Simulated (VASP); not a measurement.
# Gap, carriers and strain in PbS, part 2 of 9

Wanted: where the band edges of PbS lie, how heavy the carriers are and how strain moves the gap. The start is a computed cell from the Materials Project.

VASP 6.6.1, plane waves and PAW; the level of theory is named at each step.

So far, least gap on mesh and path (eV): step 3 (bands on a dense mesh) 0.305.

### Step 4. Effective masses

Level of this step: LDA; plane waves and PAW (Pb_d, S) (VASP).

Masses follow from the curvature at each edge; two step lengths test the parabola and the numerical noise.

INCAR reads:

```
SYSTEM = PbS
PREC = Accurate
ENCUT = 400
EDIFF = 1E-08
NELM = 100
ISMEAR = 0
SIGMA = 0.02
LREAL = .FALSE.
ALGO = Normal
GGA = CA
NBANDS = 16
LORBIT = 11
LWAVE = .FALSE.
LCHARG = .FALSE.
KPAR = 4
```

POSCAR reads:

```
PbS
1.0
    2.1126620170      1.2197459840      3.4519160000
   -2.1126620170      1.2197459840      3.4519160000
    0.0000000000     -2.4394919680      3.4519160000
Pb S
1 1
Direct
    0.0194340000      0.0194340000      0.0194340000
    0.5249640000      0.5249640000      0.5249640000
```

KPOINTS reads:

```
Automatic mesh
0
Gamma
8 8 8
0 0 0
```

KPOINTS_OPT reads:

```
points round the band edges
26
Reciprocal
  0.5000000000  -0.0000000000   0.0000000000 1
  0.5000000000  -0.0000000000   0.0000000000 1
  0.4973100752   0.0026899248   0.0000000000 1
  0.5026899248  -0.0026899248  -0.0000000000 1
  0.4984469712  -0.0015530288   0.0031060576 1
  0.5015530288   0.0015530288  -0.0031060576 1
  0.4956048840  -0.0043951160  -0.0043951160 1
  0.5043951160   0.0043951160   0.0043951160 1
  0.4899127819   0.0100872181   0.0000000000 1
  0.5100872181  -0.0100872181  -0.0000000000 1
  0.4941761419  -0.0058238581   0.0116477162 1
  0.5058238581   0.0058238581  -0.0116477162 1
  0.4835183152  -0.0164816848  -0.0164816848 1
  0.5164816848   0.0164816848   0.0164816848 1
  0.4973100752   0.0026899248   0.0000000000 1
  0.5026899248  -0.0026899248  -0.0000000000 1
  0.4984469712  -0.0015530288   0.0031060576 1
  0.5015530288   0.0015530288  -0.0031060576 1
  0.4956048840  -0.0043951160  -0.0043951160 1
  0.5043951160   0.0043951160   0.0043951160 1
  0.4899127819   0.0100872181   0.0000000000 1
  0.5100872181  -0.0100872181  -0.0000000000 1
  0.4941761419  -0.0058238581   0.0116477162 1
  0.5058238581   0.0058238581  -0.0116477162 1
  0.4835183152  -0.0164816848  -0.0164816848 1
  0.5164816848   0.0164816848   0.0164816848 1
```

PAW data sets: Pb_d and S (LDA family, release 64).

Launch:

```
mpirun -np 4 vasp_std
```

The log of the run:

```text
[... set-up lines as in an earlier step ...]
 entering main loop
       N       E                     dE             d eps       ncg     rms          rms(c)
[... 11 cycles as in an earlier step ...]
DAV:  12    -0.995933371858E+01    0.71632E-07   -0.72813E-07  2992   0.109E-02    0.351E-03
DAV:  13    -0.995933369438E+01    0.24202E-07   -0.17671E-07  2576   0.218E-03    0.102E-03
DAV:  14    -0.995933369715E+01   -0.27701E-08   -0.86151E-09  2184   0.901E-04
   1 F= -.99593337E+01 E0= -.99593337E+01  d E =-.112977E-25
 Start KPOINTS_OPT (optional k-point list driver)
k-point batch [1-26\26]
       N       E                     dE             ncg
DAV:   1     0.201946138582E+04   -0.12256E+05      840
DAV:   2    -0.151745893413E+04   -0.35369E+04      952
DAV:   3    -0.177453675239E+04   -0.25708E+03     1136
DAV:   4    -0.177992668117E+04   -0.53899E+01     1032
DAV:   5    -0.178016097296E+04   -0.23429E+00     1240
DAV:   6    -0.178017083119E+04   -0.98582E-02     1152
DAV:   7    -0.178017088668E+04   -0.55484E-04     1208
DAV:   8    -0.178017088781E+04   -0.11268E-05     1224
DAV:   9    -0.178017088781E+04   -0.62271E-08      952
```

Run time: 8.4 s. Hardware: 4 MPI ranks of AMD EPYC 9R45, shared host; peak memory 0.63 GiB.

From OUTCAR (step 4):

```text
The static configuration has the point symmetry C_3v.

 Found     65 irreducible k-points:

   NELECT =      20.0000    total number of electrons

 E-fermi :   5.4310

 k-point     1 :       0.0000    0.0000    0.0000
  band No.  band energies     occupation
    ...
      6      -8.0742      2.00000
      7      -0.8221      2.00000
      8       3.2447      2.00000
      9       3.2447      2.00000
     10       3.2485      2.00000
     11      10.2695      0.00000
     12      10.2944      0.00000
     13      10.2944      0.00000
     14      12.0070      0.00000
     15      12.0070      0.00000
    ...

 k-point     2 :       0.1250    0.0000    0.0000
  band No.  band energies     occupation
    ...
      6      -7.9426      2.00000
      7      -1.2388      2.00000
      8       3.2846      2.00000
      9       3.2875      2.00000
     10       3.5464      2.00000
     11       9.1155      0.00000
     12       9.5715      0.00000
     13       9.5725      0.00000
     14      11.8799      0.00000
     15      12.3604      0.00000
    ...

  Total       -1.2233650     -1.2233650     -1.2167133      0.0000000      0.0000000      0.0000000
  in kB      -36.7244879    -36.7244879    -36.5248070      0.0000000      0.0000000      0.0000000
  external PRESSURE =     -36.6579276 kB  Pullay stress =       0.0000000 kB

 POSITION                                       TOTAL-FORCE (eV/Angst)
 -----------------------------------------------------------------------------------
      0.00000      0.00000      0.20125         0.000000      0.000000     -0.003481
      0.00000      0.00000      5.43639         0.000000      0.000000      0.003481
 -----------------------------------------------------------------------------------
    total drift:                                0.000000     -0.000000      0.000421

  FREE ENERGIE OF THE ION-ELECTRON SYSTEM (eV)
  ---------------------------------------------------
  free  energy   TOTEN  =        -9.9593336971 eV

  energy  without entropy=       -9.9593336971  energy(sigma->0) =       -9.95933370

 total charge
# of ion       s       p       d       tot
------------------------------------------
    1        1.480   0.515   9.838  11.834
    2        1.351   2.306   0.000   3.657
--------------------------------------------------
tot          2.832   2.821   9.838  15.491

[... 8 parts as in an earlier step ...]

[... 5 further parts left out ...]
```

Numbers from this step:

| Property | Result |
| --- | --- |
| SCF cycles | 14 |
| bands | 16 |
| irreducible k-points | 65 |
| Fermi energy | 5.431 eV |
| pressure | -3.666 GPa |

Central differences; holes have negative curvature. Effective masses along the Cartesian axes:

| edge | band from the gap | direction | step (Å⁻¹) | mass (electron masses) |
| --- | --- | --- | --- | --- |
| VBM | -1 | x | 0.008 | -0.1238 |
| VBM | -1 | y | 0.008 | -0.1257 |
| VBM | -1 | z | 0.008 | -0.1228 |
| VBM | -1 | x | 0.03 | -0.1331 |
| VBM | -1 | y | 0.03 | -0.1302 |
| VBM | -1 | z | 0.03 | -0.1251 |
| CBM | 1 | x | 0.008 | 0.1207 |
| CBM | 1 | y | 0.008 | 0.1434 |
| CBM | 1 | z | 0.008 | 0.147 |
| CBM | 1 | x | 0.03 | 0.1294 |
| CBM | 1 | y | 0.03 | 0.1483 |
| CBM | 1 | z | 0.03 | 0.149 |

At -3.7 GPa the cell is away from the equilibrium volume of this level: left free, it would shrink.

### Step 5. Bands with spin-orbit coupling

This step: LDA, spin-orbit coupling; plane waves and PAW (Pb_d, S) (VASP 6.6.1).

Spin-orbit coupling can split and shift the band edges, more so for heavy elements, so the bands are solved again with spinors.

INCAR reads:

```
SYSTEM = PbS
PREC = Accurate
ENCUT = 400
EDIFF = 1E-06
NELM = 100
ISMEAR = 0
SIGMA = 0.02
LREAL = .FALSE.
ALGO = Normal
GGA = CA
LNONCOLLINEAR = .TRUE.
MAGMOM = 0 0 0 0 0 0
NBANDS = 32
GGA_COMPAT = .FALSE.
LASPH = .TRUE.
LSORBIT = .TRUE.
LORBIT = 11
LWAVE = .FALSE.
LCHARG = .FALSE.
KPAR = 4
ISIF = 2
```

POSCAR is that of step 4.

KPOINTS is that of step 4.

KPOINTS_OPT reads:

```
Line mode
16
Line-mode
Reciprocal
  0.00000000   0.00000000   0.00000000 GAMMA
  0.50000000   0.00000000   0.00000000 L

  0.50000000   0.00000000   0.00000000 L
  0.50000000   0.24990571  -0.24990571 B1

  0.75009429   0.50000000   0.24990571 B
  0.50000000   0.50000000   0.50000000 Z

  0.50000000   0.50000000   0.50000000 Z
  0.00000000   0.00000000   0.00000000 GAMMA

  0.00000000   0.00000000   0.00000000 GAMMA
  0.37495286   0.00000000  -0.37495286 X

  0.62504714   0.37495286   0.00000000 Q
  0.50000000   0.50000000   0.00000000 F

  0.50000000   0.50000000   0.00000000 F
  0.62504714   0.62504714   0.24990571 P1

  0.62504714   0.62504714   0.24990571 P1
  0.50000000   0.50000000   0.50000000 Z

  0.50000000   0.00000000   0.00000000 L
  0.75009429   0.37495286   0.37495286 P
```

Launch:

```
mpirun -np 4 vasp_ncl
```

The log of the run:

```text
[... set-up lines as in an earlier step ...]
 entering main loop
       N       E                     dE             d eps       ncg     rms          rms(c)
DAV:   1     0.192435420273E+03    0.19244E+03   -0.77152E+03  7680   0.112E+03
DAV:   2     0.947119423880E+01   -0.18296E+03   -0.17431E+03  8080   0.339E+02
DAV:   3    -0.993088706568E+01   -0.19402E+02   -0.18969E+02 10024   0.130E+02
DAV:   4    -0.107271282502E+02   -0.79624E+00   -0.79518E+00  9024   0.287E+01
DAV:   5    -0.107664306092E+02   -0.39302E-01   -0.39299E-01 11752   0.614E+00    0.425E+00
DAV:   6    -0.103564664134E+02    0.40996E+00   -0.10203E+00 11096   0.836E+00    0.280E+00
DAV:   7    -0.103577102058E+02   -0.12438E-02   -0.13846E-01  9432   0.201E+00    0.179E+00
DAV:   8    -0.103559869083E+02    0.17233E-02   -0.28304E-02 10320   0.170E+00    0.670E-01
DAV:   9    -0.103536536422E+02    0.23333E-02   -0.63446E-03 11176   0.736E-01    0.210E-01
DAV:  10    -0.103536678254E+02   -0.14183E-04   -0.10565E-03 10128   0.223E-01    0.509E-02
DAV:  11    -0.103536770983E+02   -0.92730E-05   -0.83507E-05  9600   0.600E-02    0.318E-02
DAV:  12    -0.103536755781E+02    0.15202E-05   -0.11729E-05  9352   0.318E-02    0.360E-03
DAV:  13    -0.103536752584E+02    0.31975E-06   -0.15234E-06  7072   0.169E-02
   1 F= -.10353675E+02 E0= -.10353675E+02  d E =-.144308E-06  mag=    -0.0000    -0.0000     0.0000
 Start KPOINTS_OPT (optional k-point list driver)
k-point batch [1-120\144]
       N       E                     dE             ncg
DAV:   1     0.101831065782E+05   -0.40232E+05     7680
DAV:   2    -0.115782027208E+05   -0.21761E+05     7920
DAV:   3    -0.138510393190E+05   -0.22728E+04     9984
DAV:   4    -0.139410385417E+05   -0.89999E+02     9048
DAV:   5    -0.139453908283E+05   -0.43523E+01    11608
DAV:   6    -0.139454863380E+05   -0.95510E-01     9976
DAV:   7    -0.139454879813E+05   -0.16433E-02    11648
DAV:   8    -0.139454880037E+05   -0.22404E-04     8848
DAV:   9    -0.139454880043E+05   -0.65295E-06     6384
k-point batch [121-144\144]
       N       E                     dE             ncg
DAV:   1     0.459796397383E+05   -0.10410E+05     1536
DAV:   2     0.416827989680E+05   -0.42968E+04     1592
DAV:   3     0.412355106792E+05   -0.44729E+03     1952
DAV:   4     0.412164540003E+05   -0.19057E+02     1816
DAV:   5     0.412155309988E+05   -0.92300E+00     2280
DAV:   6     0.412155053448E+05   -0.25654E-01     2040
DAV:   7     0.412155049298E+05   -0.41502E-03     2288
DAV:   8     0.412155049237E+05   -0.60643E-05     1720
DAV:   9     0.412155049235E+05   -0.17426E-06     1320
```

The job ended after 77 s (4 MPI ranks; peak memory 1.8 GiB; 5.1 min of CPU time).

From OUTCAR (step 5):

```text
   k-points           NKPTS =    120   k-points in BZ     NKDIM =    120   number of bands    NBANDS=     32

   NELECT =      20.0000    total number of electrons

 E-fermi :   5.2204

 k-point     1 :       0.0000    0.0000    0.0000
  band No.  band energies     occupation
    ...
     16       2.9395      1.00000
     17       3.2820      1.00000
     18       3.2820      1.00000
     19       3.2847      1.00000
     20       3.2847      1.00000
     21       8.7305      0.00000
     22       8.7305      0.00000
     23      10.9865      0.00000
     24      10.9865      0.00000
     25      11.0106      0.00000
    ...

  Total       -1.3250118     -1.3250118     -1.3161198      0.0000000      0.0000000      0.0000000
  in kB      -39.7758464    -39.7758464    -39.5089150      0.0000000      0.0000000      0.0000000
  external PRESSURE =     -39.6868693 kB  Pullay stress =       0.0000000 kB

 POSITION                                       TOTAL-FORCE (eV/Angst)
 -----------------------------------------------------------------------------------
      0.00000      0.00000      0.20125         0.000000     -0.000000     -0.019384
      0.00000      0.00000      5.43639         0.000000      0.000000      0.019384
 -----------------------------------------------------------------------------------
    total drift:                               -0.000000      0.000000      0.001102

  FREE ENERGIE OF THE ION-ELECTRON SYSTEM (eV)
  ---------------------------------------------------
  free  energy   TOTEN  =       -10.3536752584 eV

  energy  without entropy=      -10.3536751141  energy(sigma->0) =      -10.35367519

 Spin-Orbit-Coupling matrix elements
 Ion:    1  E_soc:     -0.8264435
 Ion:    2  E_soc:     -0.0043336

 magnetization (x)
# of ion       s       p       d       tot
------------------------------------------
    1        0.000   0.000   0.000   0.000
    2        0.000   0.000   0.000   0.000
--------------------------------------------------
tot          0.000   0.000   0.000   0.000

 magnetization (y)
# of ion       s       p       d       tot
------------------------------------------
    1        0.000   0.000   0.000   0.000
    2        0.000   0.000   0.000   0.000
--------------------------------------------------
tot          0.000   0.000   0.000   0.000

 magnetization (z)
# of ion       s       p       d       tot
------------------------------------------
    1        0.000   0.000   0.000   0.000
    2        0.000   0.000   0.000   0.000
--------------------------------------------------
tot          0.000   0.000   0.000   0.000

[... 6 parts as in an earlier step ...]

[... 10 further parts left out ...]
```

LASPH is switched on together with spin-orbit coupling, so the change from the scalar run holds both. VASP adds spin-orbit coupling inside the spheres on scalar-relativistic partial waves, which describe the 6p1/2 states imperfectly, so such gaps can be off by a tenth of an eV or more.

This step gave:

| Item | Value |
| --- | --- |
| SCF cycles | 13 |
| bands | 32 |
| irreducible k-points | 120 |
| free energy (TOTEN) | -10.35 eV |
| Fermi energy | 5.220 eV |
| pressure | -3.969 GPa |
| least gap on mesh and path | 0.05900 eV |
| least direct gap on mesh and path | 0.05900 eV |
| valence top at k | 0.5083, 0.5083, 0.4833 |
| conduction bottom at k | 0.5083, 0.5083, 0.4833 |
| least direct gap at k | 0.5083, 0.5083, 0.4833 |

The spin moment in the PAW sphere vanishes on all atoms.

On-site spin-orbit energy by atom:

| atom | on-site spin-orbit energy (eV) |
| --- | --- |
| Pb1 | -0.826 |
| S2 | -0.004 |

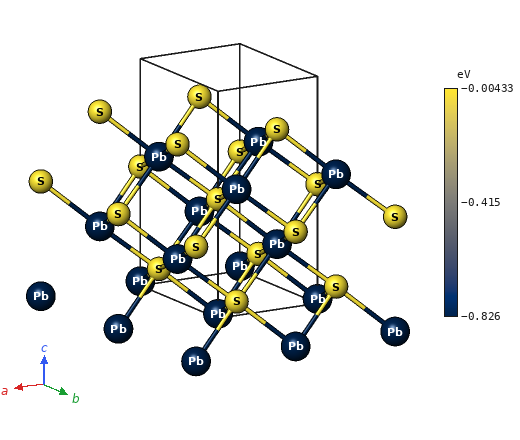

Atoms coloured by on-site spin-orbit energy. Bonds to atoms that aren't drawn are left out. 2×2×1 conventional cells are drawn. Some periodic images of atoms are drawn too.

Electronic bands along the path, in eV, zero at the valence-band top; v1 is the highest filled band, c1 the lowest empty one:

| point | v4 | v3 | v2 | v1 | c1 | c2 | c3 | c4 |
| --- | --- | --- | --- | --- | --- | --- | --- | --- |
| Γ | -1.89 | -1.89 | -1.89 | -1.89 | 3.56 | 3.56 | 5.81 | 5.81 |
| L | -1.60 | -1.60 | -0.01 | -0.01 | 0.10 | 0.10 | 1.66 | 1.66 |
| B1 | -4.09 | -4.09 | -0.89 | -0.89 | 1.98 | 1.99 | 4.52 | 4.53 |
| jump to B | -4.09 | -4.09 | -0.89 | -0.89 | 1.98 | 1.99 | 4.52 | 4.53 |
| Z | -1.59 | -1.59 | -0.08 | -0.08 | 0.16 | 0.16 | 1.65 | 1.65 |
| Γ | -1.89 | -1.89 | -1.89 | -1.89 | 3.56 | 3.56 | 5.81 | 5.81 |
| X | -2.81 | -2.77 | -2.35 | -2.29 | 2.97 | 3.06 | 4.04 | 4.20 |
| jump to Q | -2.81 | -2.77 | -2.35 | -2.29 | 2.97 | 3.06 | 4.04 | 4.20 |
| F | -3.40 | -3.40 | -3.10 | -3.10 | 3.91 | 3.91 | 4.56 | 4.56 |
| P1 | -2.80 | -2.79 | -2.32 | -2.31 | 3.00 | 3.01 | 4.12 | 4.13 |
| Z | -1.59 | -1.59 | -0.08 | -0.08 | 0.16 | 0.16 | 1.65 | 1.65 |
| jump to L | -1.60 | -1.60 | -0.01 | -0.01 | 0.10 | 0.10 | 1.66 | 1.66 |
| P | -2.80 | -2.79 | -2.32 | -2.31 | 3.00 | 3.01 | 4.12 | 4.13 |

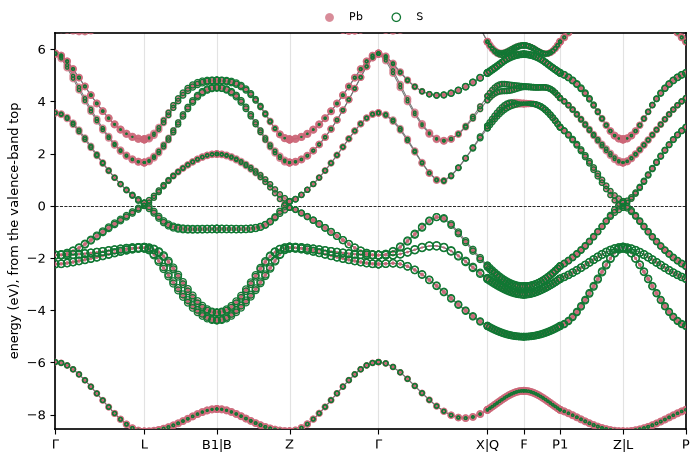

Electronic bands along the path; dots are coloured as in the legend, and their area grows with the weight.

(Part 2 of 9 ends here.)

[Lines on the potential files, build, host, timing and source positions are cut from VASP's logs without a mark.]

[Logs are printed without paths, hosts, clocks, repeated set-up lines and the standing remarks that a program may print on its own settings, such as how far it seeks lower states.]

[Hosts, paths, dates, database ids (printed as entryN), source tags and the programs' standing remarks are cut or masked in the printed files.]

[In band tables of VASP the shares of atoms and orbitals are scaled to a sum of 1 inside the atoms' spheres.]
